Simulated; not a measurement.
## Polarisability and absorbance of two-dimensional MoSe2 (model structure)

Wanted: the polarisability per area and the absorbance of a MoSe2 (model structure) sheet. The structure is a model built here, which may or may not match a known phase.

Calculated with an electronic-structure code; DFT, PBE, plane-wave PAW, default files, scalar-relativistic, independent-particle optical response without local fields.

## (1) Set-up

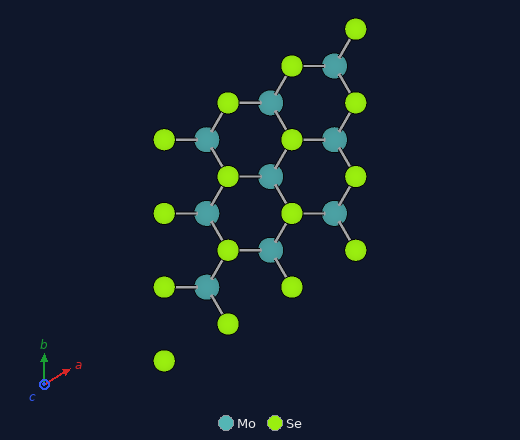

Start, viewed from above; molybdenum teal, selenium green. 3×3×1 cells are drawn. Bonds to atoms that aren't drawn are left out. Some periodic images of atoms are drawn too.

The cell holds 3 atoms: 1 Mo and 2 Se. Its edges and angles: a = 3.394 Å, b = 3.394 Å, c = 30.419 Å, α = 90.0°, β = 90.0°, γ = 60.0°. All S replaced by Se in a single layer of MoS2. Vacuum lies along c. The height across the vacuum is the one that the program set for its solve, not the one typed.

## (2) Relaxation

The structure was built or cut out here, so it is relaxed before any spectrum is computed.

This step: DFT, PBE, plane-wave PAW, default files, scalar-relativistic, relaxation.

input.yaml

```yaml
crystal:
  lattice:
    - [3.3943956, 0.0, 0.0]
    - [1.6971978, 2.93963283, 0.0]
    - [0.0, 0.0, 19.08115]
  atoms:
    - { symbol: Mo, position: [0.66666667, 0.66666667, 0.5001731] }
    - { symbol: Se, position: [0.0, 0.0, 0.41327313] }
    - { symbol: Se, position: [0.0, 0.0, 0.58672687] }
  periodic: [true, true, false]
kpoints:
  mp_grid: { grid: [8, 8, 1] }
scf:
  occupations: { method: fermi_dirac, width: 0.05 }
hamiltonian:
  xc: pbe
  pseudopotentials: { kind: paw }
output:
  forces: true
  stress: true
relax:
  f_tol: 0.02
  max_steps: 50
  cell: {}
```

Launch:

```console
dft run input.yaml --threads 4 --pin off --max-ram 8192MiB --backend cpu --events-out ev --progress --plain --runs-dir out
```

Numbers of over 12 decimals in the logs are rounded to 6 here.

Log:

```text
Warning: crystal.periodic: the lattice vector that does not repeat stood 0.000° off the slab's normal, 19.081 Å along it as the deck builds it. The run solves the slab on a vector along the normal, 30.419 Å long, with every atom where it was (on the deck's vector they left 15.77 Å outside them, and the widest stretch free of ions among them is 1.66 Å). A fractional position that the run reports is one of the run's ce [...]
crystal.periodic: the lattice vector that does not repeat stood 0.000° off the slab's normal, 19.081 Å along it as the deck builds it. The run solves the slab on a vector along the normal, 30.419 Å long, with every atom where it was (on the deck's vector they left 15.77 Å outside them, and the widest stretch free of ions among them is 1.66 Å). A fractional position that the run reports is one of the run's cell, which [...]
Engine: dft, x86_64-unknown-linux-gnu
Pseudopotentials: kind: paw
Pseudopotential: Mo, paw, valence charge 14, recommended cutoff 420 eV (normal), Mo.paw
Pseudopotential: Se, paw, valence charge 16, recommended cutoff 420 eV (normal), Se.paw
Functional definition: PBE
  parameter kappa = 0.804
  parameter beta = 0.066725
  exchange = pbe_x(kappa = kappa, mu = beta*pi^2/3)
  correlation = pbe_c(beta = beta)
Crystal: 3 atoms, lattice volume = 303.533 Å³
Basis set: ecut = 420 eV, 5957 PW (Γ), exchange–correlation on 48×48×432 points (8 copies of the dense FFT grid, shifted against one another)
Bands: 28, of which v1, the nominal top of the filled ones, is band 23 counted from 1 (22 counted from 0)
Symmetry: 6 space group operations
Space group: P3m1 (ITA 156), of the structure as read, at distance tolerance 6.7e-5 Å
k-points: 10 of 64 (time reversal used)
Non-local potential: Mo, projectors of the file, l = 0: 3, l = 1: 2, l = 2: 2, l = 3: 1
Non-local potential: Se, projectors of the file, l = 0: 2, l = 1: 2, l = 2: 3, l = 3: 1
PAW form: soft (Blöchl's): semilocal exchange-correlation on the pseudo side does not see the compensation charge
PAW one-centre angular grid: Mo, 590 points (default); XC on 64 Gauss nodes
PAW one-centre angular grid: Se, 590 points (default); XC on 64 Gauss nodes
Initial density: superposition of atomic densities (neutral atoms: chi_scale 0, normalization atom), corrected by the library's trained network
Initial wavefunctions: pseudopotential atomic-orbital guess
Functional: x = pbe(κ = 0.804, μ = 0.219515), c = pbe(β = 0.066725)
SCF iter   1: F=—  HF=-15896.181258 eV  |F-HF|=—  |Δ(HF+E_count)|=         —  Δρ=2.14e-3  dr2=5.47e-3  ethr=1.77e-3  ⟨swp⟩=13.5  Hψ=1828  notcnv=0
preconditioner: auto → Resta (q_TF=auto, 1.992 Å⁻¹)  ε∞=2.3  [insulator: Δε(μ)=1.456 eV  Ē_g=8.079 eV  σ=0.050 eV  W_gap=1.00  n_scr=18 (ndim 8)  ℏωp=9.0 eV  f_vac=0.768  D(μ)=0.00/eV (n_scr^D=0)  ε∞_Penn≈2.3  vacuum switching on, ρ_ref=4.7e-3 e/Å³]
SCF iter   2: F=—  HF=-15896.183601 eV  |F-HF|=—  |Δ(HF+E_count)|=   2.34e-3  Δρ=1.19e-3  dr2=1.78e-3  ethr=1.19e-5  ⟨swp⟩=3.8  Hψ=758  notcnv=0  defer=2
SCF iter   3: F=—  HF=-15896.185792 eV  |F-HF|=—  |Δ(HF+E_count)|=   2.19e-3  Δρ=7.52e-4  dr2=2.97e-3  ethr=3.86e-6  ⟨swp⟩=3.0  Hψ=426  notcnv=0  defer=2
SCF iter   4: F=—  HF=-15896.185887 eV  |F-HF|=—  |Δ(HF+E_count)|=   9.49e-5  Δρ=1.88e-4  dr2=1.72e-4  ethr=3.86e-6  ⟨swp⟩=2.9  Hψ=405  notcnv=0  defer=2
SCF iter   5: F=—  HF=-15896.185917 eV  |F-HF|=—  |Δ(HF+E_count)|=   2.95e-5  Δρ=4.21e-5  dr2=2.76e-5  ethr=3.74e-7  ⟨swp⟩=3.2  Hψ=489  notcnv=0  defer=2
SCF iter   6: F=—  HF=-15896.185904 eV  |F-HF|=—  |Δ(HF+E_count)|=   1.28e-5  Δρ=2.24e-5  dr2=1.02e-6  ethr=6.00e-8  ⟨swp⟩=2.7  Hψ=382  notcnv=0  defer=2
SCF iter   7: F=-15896.185905 eV  HF=-15896.185905 eV  |F-HF|=1.50e-8  |Δ(HF+E_count)|=   1.14e-6  Δρ=4.64e-6  dr2=8.37e-8  ethr=2.17e-10  ⟨swp⟩=5.9  Hψ=1570  notcnv=0
SCF 1 converged in 7 iterations: F = -15896.185905 eV  dr2 = 8.37e-8
  greatest PAW one-centre occupation: 1.000 electrons in one spin orbital (limit 2), on the Se atom at site 2 (counted from 0), in its partial waves of l = 2
relax step   1: F+E_penalty+E_count = -15896.18590511 eV  Δ(F+E_penalty+E_count) = +0.000e0 eV  max|allowed force component| = 2.094e-1 eV/Å  Δτ_max = 0.0000 Å  P = -3.057 N/m  Ω = 303.533 Å³  fix = [c, alpha, beta]  reactions: c -0.000 N/m  (7 SCF iters, dr2 threshold 1.00e-7 eV, accepted)
Crystal: 3 atoms, lattice volume = 286.546 Å³
Basis set: ecut = 420 eV, 5705 PW (Γ), exchange–correlation on 48×48×432 points (8 copies of the dense FFT grid, shifted against one another)
Initial density: handed on by an earlier stage of this run
Initial wavefunctions: those handed on with the density
iter 1 solved again at ethr=4.51e-5 eV; its pass at ethr=3.10e-3 eV (dr2=2.07e-2 eV) is discarded
SCF iter   1: F=—  HF=-15896.227268 eV  |F-HF|=—  |Δ(HF+E_count)|=         —  Δρ=1.49e-3  dr2=2.27e-2  ethr=4.51e-5  ⟨swp⟩=3.1  Hψ=2005  notcnv=0
preconditioner: auto → Resta (q_TF=auto, 2.011 Å⁻¹)  ε∞=2.2  [insulator: Δε(μ)=1.762 eV  Ē_g=8.337 eV  σ=0.050 eV  W_gap=1.00  n_scr=18 (ndim 8)  ℏωp=9.3 eV  f_vac=0.766  D(μ)=0.00/eV (n_scr^D=0)  ε∞_Penn≈2.2  vacuum switching on, ρ_ref=5.0e-3 e/Å³]
SCF iter   2: F=—  HF=-15896.224949 eV  |F-HF|=—  |Δ(HF+E_count)|=   2.32e-3  Δρ=1.57e-3  dr2=1.57e-2  ethr=4.51e-5  ⟨swp⟩=3.1  Hψ=451  notcnv=0
SCF iter   3: F=—  HF=-15896.223516 eV  |F-HF|=—  |Δ(HF+E_count)|=   1.43e-3  Δρ=6.81e-4  dr2=4.08e-3  ethr=3.41e-5  ⟨swp⟩=2.6  Hψ=398  notcnv=0
SCF iter   4: F=—  HF=-15896.223185 eV  |F-HF|=—  |Δ(HF+E_count)|=   3.31e-4  Δρ=3.40e-4  dr2=7.98e-4  ethr=8.87e-6  ⟨swp⟩=2.2  Hψ=341  notcnv=0
SCF iter   5: F=—  HF=-15896.223216 eV  |F-HF|=—  |Δ(HF+E_count)|=   3.16e-5  Δρ=1.96e-4  dr2=9.28e-4  ethr=1.73e-6  ⟨swp⟩=3.1  Hψ=407  notcnv=0
SCF iter   6: F=—  HF=-15896.223153 eV  |F-HF|=—  |Δ(HF+E_count)|=   6.36e-5  Δρ=3.92e-5  dr2=1.56e-5  ethr=1.73e-6  ⟨swp⟩=1.8  Hψ=300  notcnv=0
SCF iter   7: F=—  HF=-15896.223145 eV  |F-HF|=—  |Δ(HF+E_count)|=   7.81e-6  Δρ=2.17e-5  dr2=2.49e-6  ethr=3.39e-8  ⟨swp⟩=3.2  Hψ=590  notcnv=0
SCF iter   8: F=-15896.223145 eV  HF=-15896.223145 eV  |F-HF|=1.27e-7  |Δ(HF+E_count)|=   1.95e-7  Δρ=7.73e-6  dr2=2.69e-7  ethr=6.52e-10  ⟨swp⟩=5.1  Hψ=1480  notcnv=0
SCF 2 converged in 8 iterations: F = -15896.223145 eV  dr2 = 2.69e-7
  greatest PAW one-centre occupation: 1.000 electrons in one spin orbital (limit 2), on the Se atom at site 1 (counted from 0), in its partial waves of l = 2
relax step   2: F+E_penalty+E_count = -15896.22314465 eV  Δ(F+E_penalty+E_count) = -3.724e-2 eV  max|allowed force component| = 9.014e-2 eV/Å  Δτ_max = 0.0264 Å  P = +0.831 N/m  Ω = 286.546 Å³  energy of the carried Pulay correction = +4.399e-4 eV  fix = [c, alpha, beta]  reactions: c +0.000 N/m  (8 SCF iters, dr2 threshold 3.00e-7 eV, accepted)
Crystal: 3 atoms, lattice volume = 290.755 Å³
Basis set: ecut = 420 eV, 5777 PW (Γ), exchange–correlation on 48×48×432 points (8 copies of the dense FFT grid, shifted against one another)
iter 1 solved again at ethr=3.48e-6 eV; its pass at ethr=3.10e-3 eV (dr2=1.60e-3 eV) is discarded
SCF iter   1: F=—  HF=-15896.226791 eV  |F-HF|=—  |Δ(HF+E_count)|=         —  Δρ=5.73e-4  dr2=1.44e-3  ethr=3.48e-6  ⟨swp⟩=3.7  Hψ=2015  notcnv=0
preconditioner: auto → Resta (q_TF=auto, 2.006 Å⁻¹)  ε∞=2.2  [insulator: Δε(μ)=1.678 eV  Ē_g=8.284 eV  σ=0.050 eV  W_gap=1.00  n_scr=18 (ndim 8)  ℏωp=9.2 eV  f_vac=0.768  D(μ)=0.00/eV (n_scr^D=0)  ε∞_Penn≈2.2  vacuum switching on, ρ_ref=5.0e-3 e/Å³]
SCF iter   2: F=—  HF=-15896.226470 eV  |F-HF|=—  |Δ(HF+E_count)|=   3.21e-4  Δρ=2.81e-4  dr2=4.18e-4  ethr=3.12e-6  ⟨swp⟩=3.0  Hψ=423  notcnv=0
SCF iter   3: F=—  HF=-15896.226543 eV  |F-HF|=—  |Δ(HF+E_count)|=   7.21e-5  Δρ=2.23e-4  dr2=1.19e-3  ethr=9.09e-7  ⟨swp⟩=3.5  Hψ=477  notcnv=0  recentre
SCF iter   4: F=—  HF=-15896.226443 eV  |F-HF|=—  |Δ(HF+E_count)|=   1.00e-4  Δρ=8.74e-5  dr2=2.66e-5  ethr=9.09e-7  ⟨swp⟩=2.7  Hψ=339  notcnv=0
SCF iter   5: F=—  HF=-15896.226429 eV  |F-HF|=—  |Δ(HF+E_count)|=   1.37e-5  Δρ=7.15e-5  dr2=4.38e-5  ethr=5.78e-8  ⟨swp⟩=3.3  Hψ=531  notcnv=0
SCF iter   6: F=—  HF=-15896.226424 eV  |F-HF|=—  |Δ(HF+E_count)|=   5.19e-6  Δρ=1.07e-5  dr2=5.38e-7  ethr=5.78e-8  ⟨swp⟩=2.5  Hψ=342  notcnv=0
SCF iter   7: F=-15896.226424 eV  HF=-15896.226424 eV  |F-HF|=5.03e-8  |Δ(HF+E_count)|=   7.63e-8  Δρ=3.89e-6  dr2=4.44e-8  ethr=6.52e-10  ⟨swp⟩=7.0  Hψ=1256  notcnv=0
SCF 3 converged in 7 iterations: F = -15896.226424 eV  dr2 = 4.44e-8
relax step   3: F+E_penalty+E_count = -15896.22642380 eV  Δ(F+E_penalty+E_count) = -3.279e-3 eV  max|allowed force component| = 8.885e-2 eV/Å  Δτ_max = 0.0169 Å  P = +0.046 N/m  Ω = 290.755 Å³  energy of the carried Pulay correction = +3.286e-4 eV  fix = [c, alpha, beta]  reactions: c +0.000 N/m  (7 SCF iters, dr2 threshold 3.00e-7 eV, accepted)
[...]
relax step   4: F+E_penalty+E_count = -15896.22676602 eV  Δ(F+E_penalty+E_count) = -3.422e-4 eV  max|allowed force component| = 2.376e-2 eV/Å  Δτ_max = 0.0068 Å  P = -0.081 N/m  Ω = 290.511 Å³  energy of the carried Pulay correction = +3.350e-4 eV  fix = [c, alpha, beta]  reactions: c -0.000 N/m  (7 SCF iters, dr2 threshold 3.00e-7 eV, accepted)
[...]
relax step   5: F+E_penalty+E_count = -15896.22681016 eV  Δ(F+E_penalty+E_count) = -4.414e-5 eV  max|allowed force component| = 3.366e-4 eV/Å  Δτ_max = 0.0011 Å  P = -0.000 N/m  Ω = 290.356 Å³  energy of the carried Pulay correction = +3.391e-4 eV  fix = [c, alpha, beta]  reactions: c -0.000 N/m  (4 SCF iters, dr2 threshold 3.53e-8 eV, accepted)
Initial wavefunctions: pseudopotential atomic-orbital guess (no wavefunctions were taken with the density)
iter 1 solved again at ethr=4.64e-7 eV; its pass at ethr=3.10e-3 eV (dr2=2.14e-4 eV) is discarded
SCF iter   1: F=—  HF=-15896.226469 eV  |F-HF|=—  |Δ(HF+E_count)|=         —  Δρ=2.66e-5  dr2=3.05e-7  ethr=4.64e-7  ⟨swp⟩=6.1  Hψ=2958  notcnv=0
eigensolver tolerance schedule: the retry pair's looser diagonalisation over-reported the residual by 698.60 of it (diagonalisation noise at 0.12 of the residual, at the tolerance the schedule requests for it); recorded, not acted on — ethr = c·dr2/N_el stays at c = 1.0e-1
preconditioner: auto → Resta (q_TF=auto, 2.007 Å⁻¹)  ε∞=2.2  [insulator: Δε(μ)=1.693 eV  Ē_g=8.281 eV  σ=0.050 eV  W_gap=1.00  n_scr=18 (ndim 8)  ℏωp=9.2 eV  f_vac=0.767  D(μ)=0.00/eV (n_scr^D=0)  ε∞_Penn≈2.2  vacuum switching on, ρ_ref=5.0e-3 e/Å³]
SCF iter   2: F=—  HF=-15896.226448 eV  |F-HF|=—  |Δ(HF+E_count)|=   2.12e-5  Δρ=1.39e-5  dr2=9.35e-8  ethr=6.64e-10  ⟨swp⟩=5.1  Hψ=809  notcnv=0
SCF iter   3: F=—  HF=-15896.226448 eV  |F-HF|=—  |Δ(HF+E_count)|=   8.71e-8  Δρ=4.32e-6  dr2=1.98e-7  ethr=2.03e-10  ⟨swp⟩=2.9  Hψ=578  notcnv=0
SCF iter   4: F=—  HF=-15896.226448 eV  |F-HF|=—  |Δ(HF+E_count)|=   1.12e-8  Δρ=2.42e-6  dr2=3.80e-8  ethr=2.03e-10  ⟨swp⟩=3.0  Hψ=391  notcnv=0
SCF iter   5: F=—  HF=-15896.226448 eV  |F-HF|=—  |Δ(HF+E_count)|=  7.75e-10  Δρ=7.82e-7  dr2=2.45e-9  ethr=8.25e-11  ⟨swp⟩=2.1  Hψ=376  notcnv=0
SCF iter   6: F=—  HF=-15896.226448 eV  |F-HF|=—  |Δ(HF+E_count)|=  2.06e-10  Δρ=3.39e-7  dr2=3.34e-10  ethr=5.33e-12  ⟨swp⟩=3.0  Hψ=437  notcnv=0
SCF iter   7: F=—  HF=-15896.226448 eV  |F-HF|=—  |Δ(HF+E_count)|=  4.31e-10  Δρ=9.82e-8  dr2=2.36e-11  ethr=1.00e-12  ⟨swp⟩=2.7  Hψ=420  notcnv=0
SCF iter   8: F=-15896.226448 eV  HF=-15896.226448 eV  |F-HF|=5.09e-11  |Δ(HF+E_count)|=  2.24e-10  Δρ=1.22e-8  dr2=7.49e-13  ethr=1.00e-12  ⟨swp⟩=9.6  Hψ=1550  notcnv=0
SCF 6 converged in 8 iterations: F = -15896.226448 eV  dr2 = 7.49e-13
relax step   6: F+E_penalty+E_count = -15896.22644760 eV  Δ(F+E_penalty+E_count) = +3.626e-4 eV  max|allowed force component| = 3.247e-4 eV/Å  Δτ_max = 0.0000 Å  P = +0.001 N/m  Ω = 290.356 Å³  fix = [c, alpha, beta]  reactions: c +0.000 N/m  stress off target by 7.98e-4 N/m on what of the cell is left free  SCF on the basis re-selected at this cell (its energy is not comparable with the rows above)  (8 SCF iters)
basis re-selected at this cell: Δ(F+E_penalty+E_count) = +3.626e-4 eV, ΔP = +0.001 N/m vs the last step (what re-selecting the basis moved, of the pressure what is left beyond the Pulay correction that the steps carried, after the strain that the cell walked since its last selection, with what the two solves' SCF thresholds leave and, on support functions, any second-order correction that the steps lacked; it is no m [...]
SCF converged after 8 iterations
Free energy (F): -15896.226448 eV
Harris-Foulkes:  -15896.226448 eV  (|F-HF|=5.09e-11)
Internal energy: -15896.226448 eV  (E = F + TS)
E sigma→0 (E₀):  -15896.226448 eV
Entropy (-TS):   -0.000000 eV (-0.000 meV/atom)
Fermi energy:    -4.585997 eV
--- Per-component energies (eV) ---
  E_band       = -1611.344099
  E_kinetic    = 678.047571
  E_local      = -124055.422413  (includes V_loc(G=0)·N_el)
  E_nonlocal   = -1047.949049
  E_hartree    = 61473.142494
  E_xc         = -392.171892
  E_vxc        = -425.729366  (∫ρ·V_xc dr)
  E_paw        = -7024.175833  (= ΣΔE_a)
  E_vpaw       = 293.425113  (= ΣTr[D̂ρ^β])
  E_aug_tail   = -0.001127  (compensation charges beyond the density's cutoff)
  E_ewald      = 54472.303802
  E_smearing   = -0.000000  (= −TS)
  E_closure    = 0.000000  (closes the sum)
  Σ components = -15896.226448   (vs F -15896.226448, Δ=0.00e0)
--- Forces (eV/Å), atoms counted from 1 ---
  atom   1  Mo     0.00000000     0.00000000    -0.00032472
  atom   2  Se    -0.00000000    -0.00000000     0.00024538
  atom   3  Se     0.00000000    -0.00000000     0.00007927
  max |Σ_I F_I| component: 6.00e-8 eV/Å
--- 2D stress c σ (N/m, compression-positive) ---
        0.000798       0.000000       0.000000
        0.000000       0.000798      -0.000000
        0.000000      -0.000000       0.000000
  P = ½ c Tr σ = 0.0008 N/m
--- Relaxed structure (5 steps of the walk, 5 accepted, 1 SCFs on fresh bases) ---
  F+E_penalty+E_count = -15896.22644760 eV   max|allowed force component| = 3.247e-4 eV/Å   (the final SCF, on the basis selected at the relaxed cell)
  cell:  # Å, volume = 290.3555 Å³
    - [3.319896, 0, 0]
    - [1.659948, 2.875114, 0]
    - [0, 0, 30.419393662002]
  atoms:
    - { symbol: Mo, position: [0.666667, 0.666667, 0.313671] }
    - { symbol: Se, position: [-5.650091695993075e-19, 3.7007434016308443e-17, 0.258808] }
    - { symbol: Se, position: [6.606721377757308e-19, 3.700743401630844e-17, 0.368534] }
```

Wall time 7.3 s (4 threads of Intel Xeon 6975P-C (Granite Rapids), shared host); peak memory 0.65 GiB.

With the open boundary the program solves in a cell lengthened to 30.4 Å along the normal; volumes below are of that cell.

The steps of the relaxation:

```csv
step,energy less that of the first step (eV),largest force component (eV/Å),volume (Å³)
1,0.0000,0.2094,303.53
2,-0.0372,0.0901,286.55
3,-0.0405,0.0889,290.75
4,-0.0409,0.0238,290.51
5,-0.0409,0.0003,290.36
6*,-0.0405,0.0003,290.36
```

Relaxation steps marked * repeat the geometry before them on a plane-wave basis chosen anew for their cell, so energy and pressure can jump there.

Forces are held to the 6 operations that the run works with; a distortion that breaks them can't arise in this run.

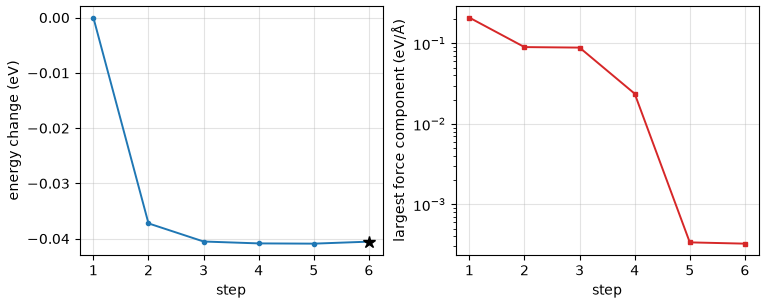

Energy and largest force along the relaxation. Stars mark steps on a basis chosen anew.

| cell as run | before | after | change |
| --- | --- | --- | --- |
| a (Å) | 3.394 | 3.320 | -2.2 % |
| b (Å) | 3.394 | 3.320 | -2.2 % |

The atoms that moved most (Å, along periodic axes as changes of fractional coordinates times the final cell, across vacuum about the mean position):

| atom | dx | dy | dz | length |
| --- | --- | --- | --- | --- |
| Se3 | 0.000 | 0.000 | 0.015 | 0.015 |
| Se2 | 0.000 | 0.000 | -0.013 | 0.013 |

The relaxed structure:

```xyz
3
Lattice="3.3199 0.0000 0.0000 1.6599 2.8751 0.0000 0.0000 0.0000 30.4194" Properties=species:S:1:pos:R:3
Mo    3.3199    1.9167    9.5417
Se    0.0000    0.0000    7.8728
Se    0.0000    0.0000   11.2106
```

The relaxation ends with a largest force component of 3.2e-4 eV/Å.

[end of part 1 of 2]

[Logs are printed without paths, hosts, clocks, repeated set-up lines and the standing remarks that a program may print on its own settings, such as how far it seeks lower states.]

[Hosts, paths, dates, database ids (printed as entryN), source tags and the programs' standing remarks are cut or masked in the printed files.]
